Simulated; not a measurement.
# Br2H4HfN2: reading failed and doubtful runs

3 inputs were typed for Br2H4HfN2. Each is run as it stands; the log then has to tell whether the result can be used.

Method: the settings change from run to run; program: unnamed code, Gaussian basis.

## Step 1: The molecule

The structure was relaxed beforehand with PBE0-D4 in a triple-zeta def2 set. Hf takes a core potential in def2 sets; no spin-orbit term is included.

SMILES `[NH2][Hf]([NH2])([Br])[Br]`, 9 atoms, charge 0, spin multiplicity 1.

Atoms are counted from 1 here; the program's logs count them from 0.

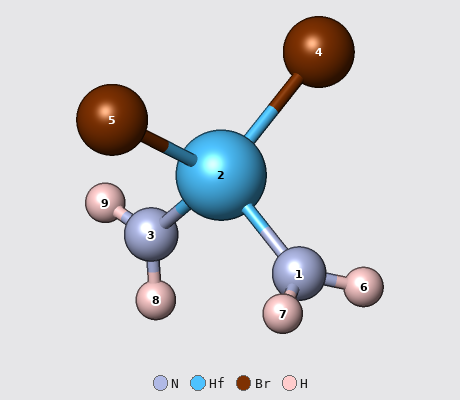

The structure; nitrogen light blue, hafnium blue, bromine brown, hydrogen pink; atoms are numbered from 1 in the order of the file.

Geometry (Å):

```
N     1.39099    0.91297   -0.27889
Hf   -0.50255    0.26004   -0.33580
N    -0.52733   -1.35692    0.85414
Br   -1.10053   -0.43723   -2.68046
Br   -2.04261    2.00652    0.62289
H     2.11617    0.66026   -0.93701
H     1.74944    1.61365    0.35612
H     0.26083   -1.73585    1.35841
H    -1.34441   -1.92343    1.04060
```

## Step 2: Try 1

in.yaml reads:

```yaml
crystal:
  periodic: [false, false, false]
  atoms:
    - {symbol: N, position_ang: [0.973694, 0.639081, -0.167334]}
    - {symbol: Hf, position_ang: [-0.301530, 0.182025, -0.235061]}
    - {symbol: N, position_ang: [-0.369128, -0.949848, 0.597898]}
    - {symbol: Br, position_ang: [-0.770369, -0.262340, -1.608276]}
    - {symbol: Br, position_ang: [-1.429825, 1.404568, 0.373734]}
    - {symbol: H, position_ang: [1.269701, 0.462182, -0.655908]}
    - {symbol: H, position_ang: [1.049662, 1.129554, 0.213672]}
    - {symbol: H, position_ang: [0.182578, -1.215093, 0.950890]}
    - {symbol: H, position_ang: [-0.941088, -1.346400, 0.728418]}
basis:
  gaussian: {orbitals: def2-SVP, point_charges: [{charge: -1.00, position_ang: [5.578, 0.886, 0.010]}]}
hamiltonian: {xc: {name: PBEsol}, dispersion: d4}
output: {forces: true}
```

The run is started by

```console
dft run in.yaml --threads 4 --pin off --events-out ev --progress --plain --max-ram 11315MiB
```

Log:

```text
Functional definition: PBEsol
  name "PBEsol"
  cite "Perdew et al., Phys. Rev. Lett. 100, 136406 (2008) doi:10.1103/PhysRevLett.100.136406"
  cite "Perdew, Burke & Ernzerhof, Phys. Rev. Lett. 77, 3865 (1996) doi:10.1103/PhysRevLett.77.3865"
  parent pbesol
  exchange = pbesol_x
  correlation = pbesol_c
1580 factors; their error is unknown
mean field evaluation 1: about -144155.5886 eV, gradient 1.7e2 eV
mean field evaluation 2: about -143700.4077 eV, gradient 3.9e2 eV
mean field evaluation 4: about -144205.3751 eV, gradient 4.1e1 eV
mean field evaluation 8: about -144208.5149 eV, gradient 4.1e-1 eV
mean field evaluation 16: about -144208.3725 eV, gradient 3.5e-3 eV
mean field -144208.37253099 eV, -5299.5599425681 hartree, gradient 6.5e-5 eV, S^2 0.000000; 0 other end points of the search recorded, 0 dependent functions left out
the calculation of the forces begins
reference -144208.37259946 eV, -5299.5599450845 hartree; 50, 50 occupied and 94, 94 virtual orbitals, 1580 factors
Total energy: -144208.56197947 eV, -5299.5669046716 hartree
Atom 0 at     0.973694     0.639081    -0.167334 Å, force     3.125578   -11.499477    28.017710 eV/Å
Atom 1 at    -0.301530     0.182025    -0.235061 Å, force     1.657616    25.498617    52.609583 eV/Å
Atom 2 at    -0.369128    -0.949848     0.597898 Å, force    -1.969073    -4.038669     3.057900 eV/Å
Atom 3 at    -0.770369    -0.262340    -1.608276 Å, force   -33.166226   -32.655054  -100.337089 eV/Å
Atom 4 at    -1.429825     1.404568     0.373734 Å, force   -27.074684    29.028379    14.770129 eV/Å
Atom 5 at     1.269701     0.462182    -0.655908 Å, force    46.807218   -24.186511   -70.836774 eV/Å
Atom 6 at     1.049662     1.129554     0.213672 Å, force    11.432123    56.932593    44.108907 eV/Å
Atom 7 at     0.182578    -1.215093     0.950890 Å, force    32.924881   -15.557287    21.165523 eV/Å
Atom 8 at    -0.941088    -1.346400     0.728418 Å, force   -33.596508   -23.505498     7.440378 eV/Å
Dipole moment:     0.929228    -0.294220     0.431570 e Å
```

Wall time 2.9 s (4 threads of Intel Xeon Platinum 8375C at 2.90GHz, shared host); peak memory 0.25 GiB.

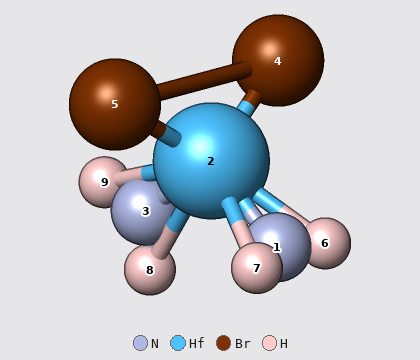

The geometry of this input.

Diagnosis: The run converged, but a converged run isn't a right one. The geometry is squeezed well below its size. The shortest distance is 0.60 Å (N1–H6), against 1.01 Å in the relaxed molecule. Its energy is no property of the relaxed molecule. Fix: use the relaxed coordinates, and remove the point charge.

## Step 3: Try 2

in.yaml reads:

```yaml
crystal:
  periodic: [false, false, false]
  atoms:
    - {symbol: N, position_ang: [1.390992, 0.912973, -0.278889]}
    - {symbol: Hf, position_ang: [-0.502550, 0.260036, -0.335801]}
    - {symbol: N, position_ang: [-0.527326, -1.356925, 0.854140]}
    - {symbol: Br, position_ang: [-1.100528, -0.437233, -2.680459]}
    - {symbol: Br, position_ang: [-2.042607, 2.006525, 0.622890]}
    - {symbol: H, position_ang: [2.116168, 0.660260, -0.937011]}
    - {symbol: H, position_ang: [1.749436, 1.613649, 0.356120]}
    - {symbol: H, position_ang: [0.260826, -1.735847, 1.358414]}
    - {symbol: H, position_ang: [-1.344411, -1.923428, 1.040598]}
basis:
  gaussian: {orbitals: def2-TZVPP, final_grid: {core_spheres: 1, valence_spheres: 1, degree: 3}}
hamiltonian: {xc: {name: wB97M-V}}
output: {forces: true}
```

Launched as before.

Log:

```text
Functional definition: wB97M-V
  name "wB97M-V"
  cite "Mardirossian & Head-Gordon, J. Chem. Phys. 144, 214110 (2016) doi:10.1063/1.4952647"
  cite "Becke, J. Chem. Phys. 107, 8554 (1997) doi:10.1063/1.475007"
  cite "Vydrov & Van Voorhis, J. Chem. Phys. 133, 244103 (2010) doi:10.1063/1.3521275"
  # Of w^i u^j: cxij and so on, Table III.
  parameter omega = 0.3/bohr
  parameter cx = 0.15
  parameter cx01 = 1.007
  parameter cx10 = 0.259
  parameter css00 = 0.443
  parameter css04 = -1.437
  parameter css10 = -4.535
  parameter css20 = -3.390
  parameter css43 = 4.278
  parameter cos00 = 1.000
  parameter cos10 = 1.358
  parameter cos20 = 2.924
  parameter cos21 = -8.812
  parameter cos60 = -1.390
  parameter cos61 = 9.142
  parameter b = 6.0
  parameter c = 0.01
  gx(w, u) = 1 - cx + cx01*u + cx10*w
  gss(w, u) = css00 + css04*u^4 + css10*w + css20*w^2 + css43*w^4*u^3
  gos(w, u) = cos00 + cos10*w + (cos20 + cos21*u)*w^2 + (cos60 + cos61*u)*w^6
  exchange = spin_sum(e_x_unif_sr(omega)*gx(b97_w, b97_u_x)) + cx*exact_x_sr(omega) + exact_x_lr(omega)
  correlation = spin_sum(e_c_pw_mod_same_spin*gss(b97_w, b97_u_same))
      + integral(e_c_pw_mod_opposite_spin*gos(b97_w_opposite, b97_u_opposite)) + vv10(b, c)
1720 factors; their error is unknown
339 factors; integrals over basis functions are off by at most 3.0e-5 eV
mean field evaluation 1: about -144430.4482 eV, gradient 7.6e1 eV
mean field evaluation 2: about -144424.3342 eV, gradient 9.2e1 eV
mean field evaluation 4: about -144441.3511 eV, gradient 2.8e0 eV
mean field evaluation 8: about -144491.3010 eV, gradient 1.7e2 eV
mean field evaluation 16: about -144513.6136 eV, gradient 1.6e0 eV
mean field evaluation 32: about -144513.6667 eV, gradient 6.3e-3 eV
mean field -144513.66673007 eV, -5310.7792974485 hartree, gradient 7.1e-5 eV, S^2 0.000000; 0 other end points of the search recorded, 0 dependent functions left out
the calculation of the forces begins
reference -144513.66676455 eV, -5310.7792987158 hartree; 50, 50 occupied and 220, 220 virtual orbitals, 1720 factors
Total energy: -144513.66676455 eV, -5310.7792987158 hartree
Atom 0 at     1.390992     0.912973    -0.278889 Å, force     9.663990     4.278505    -0.445761 eV/Å
Atom 1 at    -0.502550     0.260036    -0.335801 Å, force    -1.080077    -1.023650     0.446640 eV/Å
Atom 2 at    -0.527326    -1.356925     0.854140 Å, force    -2.972318    -7.319794     4.566573 eV/Å
Atom 3 at    -1.100528    -0.437233    -2.680459 Å, force     2.828255     1.039406     4.065322 eV/Å
Atom 4 at    -2.042607     2.006525     0.622890 Å, force     4.238366    -2.622404    -0.872805 eV/Å
Atom 5 at     2.116168     0.660260    -0.937011 Å, force    -8.261726     0.656977     3.975207 eV/Å
Atom 6 at     1.749436     1.613649     0.356120 Å, force    -5.889387    -5.490425    -4.402780 eV/Å
Atom 7 at     0.260826    -1.735847     1.358414 Å, force    -8.621281     5.109778    -6.229193 eV/Å
Atom 8 at    -1.344411    -1.923428     1.040598 Å, force    10.094177     5.371606    -1.103202 eV/Å
Dipole moment:     0.823496     0.170421     0.108492 e Å
```

Wall time 57 s (4 threads of Intel Xeon Platinum 8375C at 2.90GHz, shared host); peak memory 1.6 GiB.

What is wrong: It ended without an error, which proves nothing about the input. The integration grid is far too coarse. Its energy carries the error of the grid. Cure: drop final_grid and take the default grid.

## Step 4: Try 3

in.yaml reads:

```yaml
crystal:
  periodic: [false, false, false]
  atoms:
    - {symbol: N, position_ang: [1.390992, 0.912973, -0.278889]}
    - {symbol: Hf, position_ang: [-0.502550, 0.260036, -0.335801]}
    - {symbol: N, position_ang: [-0.527326, -1.356925, 0.854140]}
    - {symbol: Br, position_ang: [-1.100528, -0.437233, -2.680459]}
    - {symbol: D, position_ang: [-2.042607, 2.006525, 0.622890]}
    - {symbol: H, position_ang: [2.116168, 0.660260, -0.937011]}
    - {symbol: H, position_ang: [1.749436, 1.613649, 0.356120]}
    - {symbol: H, position_ang: [0.260826, -1.735847, 1.358414]}
    - {symbol: H, position_ang: [-1.344411, -1.923428, 1.040598]}
basis:
  gaussian: {orbitals: def2-TZVPP, fitting: {mean_field: cc-pVTZ-jkfit}}
hamiltonian: {xc: {name: PBE-QIDH}}
output: {forces: true}
```

The command is unchanged.

Log:

```text
Error: YAML parse error: error: line 8 column 16: `D` is not an element symbol (H … Og, case-exact)
  --> <input>:8:16
   |
 6 |     - {symbol: N, position_ang: [-0.527326, -1.356925, 0.854140]}
 7 |     - {symbol: Br, position_ang: [-1.100528, -0.437233, -2.680459]}
 8 |     - {symbol: D, position_ang: [-2.042607, 2.006525, 0.622890]}
   |                ^ `D` is not an element symbol (H … Og, case-exact)
 9 |     - {symbol: H, position_ang: [2.116168, 0.660260, -0.937011]}
10 |     - {symbol: H, position_ang: [1.749436, 1.613649, 0.356120]}
   |
```

Wall time 0.05 s (4 threads of Intel Xeon Platinum 8375C at 2.90GHz, shared host).

What is wrong: The program refused the input. An element symbol is wrong. Cure: correct the symbol.

## Step 5: Summary

```tsv
try	level	ended	cause	time
1	PBEsol/def2-SVP	converged	the geometry is squeezed well below its size	2.9 s
2	wB97M-V/def2-TZVPP	converged	the integration grid is far too coarse	57 s
3	PBE-QIDH/def2-TZVPP	refused	an element symbol is wrong	0.05 s
```

**Reading.** 2 converged, 1 refused. A refusal costs next to no computing time. The dangerous case is the input that converges on a wrong geometry, charge, spin, basis or grid: often only a look at the input shows it.
